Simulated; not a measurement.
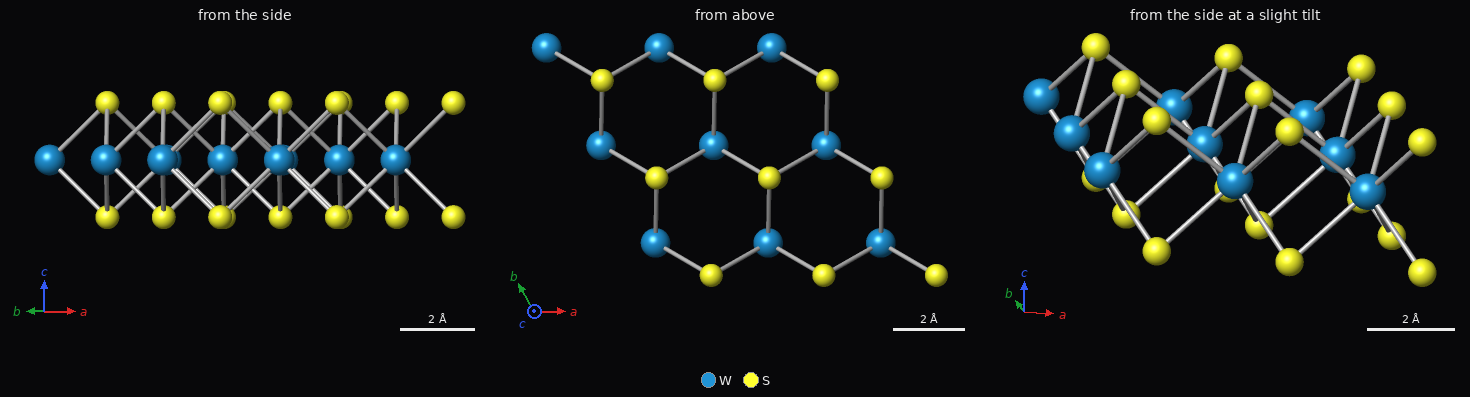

A ball-and-stick picture of a periodic sheet, seen from the side, from above and from the side at a slight tilt. The surface normal points up in side views; the vacuum is left out. 3×3 cells are drawn in the plane, with atoms at the edges repeated.

The cell holds 1 W, 2 S.

What is exposed at the top and at the bottom?

Answer. The top face ends in S, the bottom face in S. The two faces are alike.

How far apart are the outermost atoms along the normal?

Answer. About 3.1 Å from the lowest to the highest atom.

What is the stacking of atomic planes, top to bottom?

Answer. Three planes: S / W / S.

Describe the bonding.

Answer. Around each W lie six S in a trigonal prismatic arrangement at about 2.4 Å. The neighbours of S are three W in a trigonal pyramidal arrangement at about 2.4 Å. Not all metal-metal contacts are counted. The bonds build WS2 layers parallel to the surface.

The structure comes from a structure listed in the Materials Project. The cell was then strained or its atoms displaced on purpose. It was run through an electronic-structure code as a DFT input.

Cost: the PBEsol single point behind this (3 atoms in its input) needed 19 s (wall time) on one thread of Intel Xeon 6975P-C (Granite Rapids), with a peak memory of 0.62 GiB. The host was shared, so the time is rough. The program was a development build.
